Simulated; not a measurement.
**Co: density, localisation and related maps**

```
Co
1.0
     2.48736    0.00000    0.00000
    -1.24368    2.15412    0.00000
     0.00000    0.00000    4.06329
Co
2
Cartesian
  0.0000 1.4361 3.0074
  1.2437 0.7180 1.0559
```

Space group P-3m1; a structure from a database of computed crystals, not necessarily the ambient phase; computed pressure about −3 GPa in this cell; spin-polarised.

Method: Kohn-Sham DFT of a periodic cell, r2SCAN, built-in PAW.

The density is the valence pseudo-density of a PAW calculation; it isn't the true density close to the nuclei.

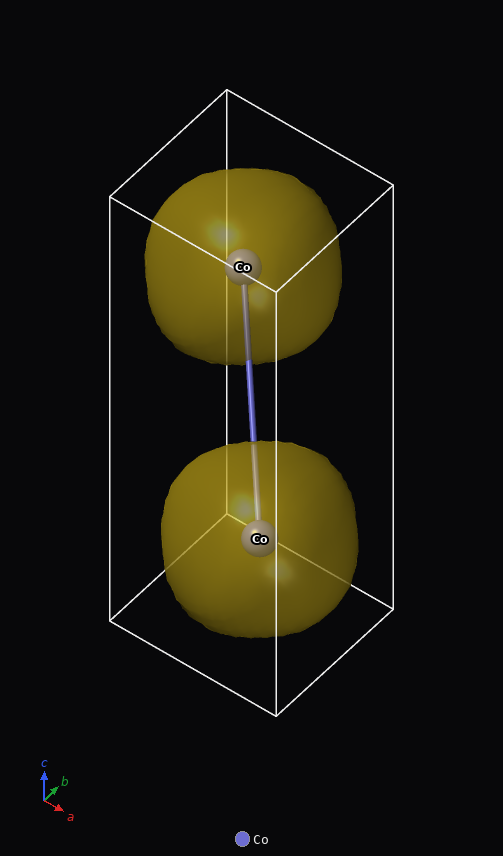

Figure 1. Isosurfaces of the spin density at +0.08 (yellow) and −0.08 e/Å³ (cyan), seen at an oblique angle. Sticks mark near contacts.

> Describe the spin distribution.

The spin density sits on Co: +1.9 μB (×2) in one cell of 2 atoms: parallel moments (a ferromagnetic arrangement) in this solution. The cell of the calculation (2 atoms) carries 3.6 μB of net spin moment. Only one sign reaches the isovalue.

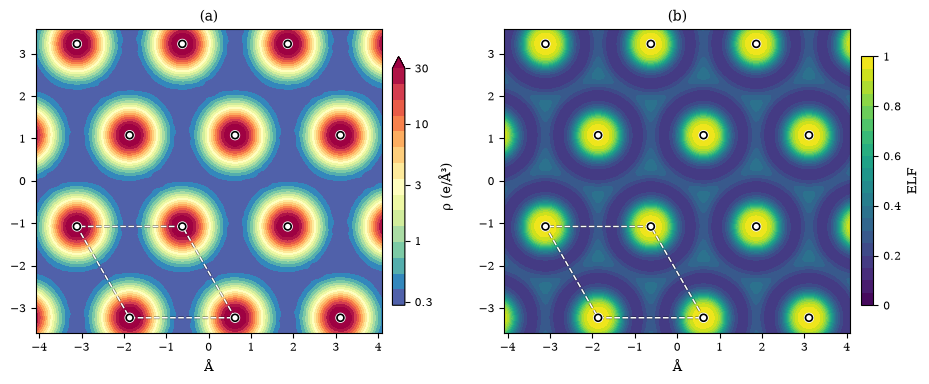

Figure 2. (a) valence charge density (pseudo); (b) ELF on the (001) plane of the conventional cell. Circles mark the nuclei in the plane (Co).

> What do the fields say about this system?

The plane passes through Co nuclei.
Co–Co (2.49 Å): ρ is about 0.36 e/Å³ halfway; the ELF is about 0.25 at the midpoint (no localised pair shows between them).
Between the atoms the lowest density in this plane is 0.28 e/Å³.
The features right at Co lie inside the PAW spheres, where the map follows smoothed inner orbitals and isn't to be read closely.

> Does the calculation make it a metal, or give it a gap?

It is metallic or semimetallic at this level of theory: no gap opens.

Cost: the r2SCAN band structure behind this (2 atoms in its input) took 35 s of wall time on 2 threads of Intel Xeon at 2.5 GHz (Skylake/Cascade Lake), with a peak memory of 0.48 GiB. The command was `dft run input.yaml --threads 2 --pin off --max-ram 5632MiB --backend cpu --events-out ev --progress --plain --runs-dir out`. The host was shared, and the program was a development build.
